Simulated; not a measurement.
# Magnons of EuZnGe

EuZnGe (space group P6̄m2, No. 187); a = 4.296 Å and c = 4.463 Å. Magnons computed with PBEsol with a Hubbard term (U − J = 6.0 eV on Eu, a chosen value on which the result depends), from exchange couplings between the atomic moments.

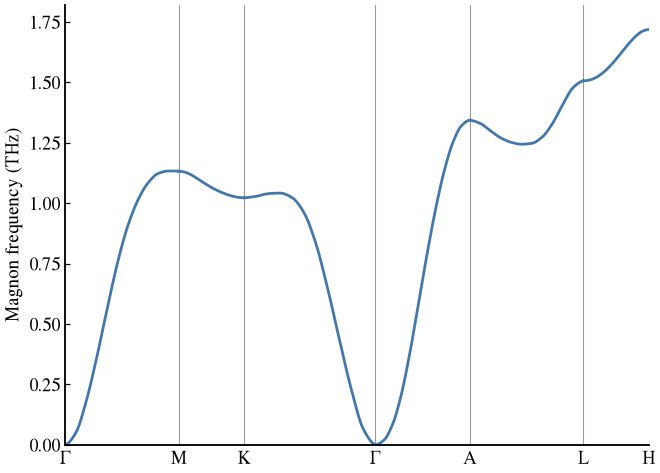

The order computed is ferromagnetic, with moments of 6.96 μB on Eu. Of the magnetic orders that were compared for this material it has the lowest energy; the real crystal may still order differently. The one branch reaches up to 1.72 THz, at H. From Γ towards M the energy starts as the square of the wavevector, as it should in a ferromagnet. The calculation is adiabatic: no gap from magnetic anisotropy, and no damping, which in a metal can wash out the upper branches.

Whether EuZnGe takes this structure at room conditions isn't tested here.

Measured cost: 3.9 min on 4 threads of Arm Neoverse V2, shared host (SCF, exchange couplings and bands, from a saved state, PBEsol+U, spin-polarised, EuZnGe, 3 atoms, k-mesh 10×10×10, cutoff 420 eV). The earlier runs whose files it reads are not counted.
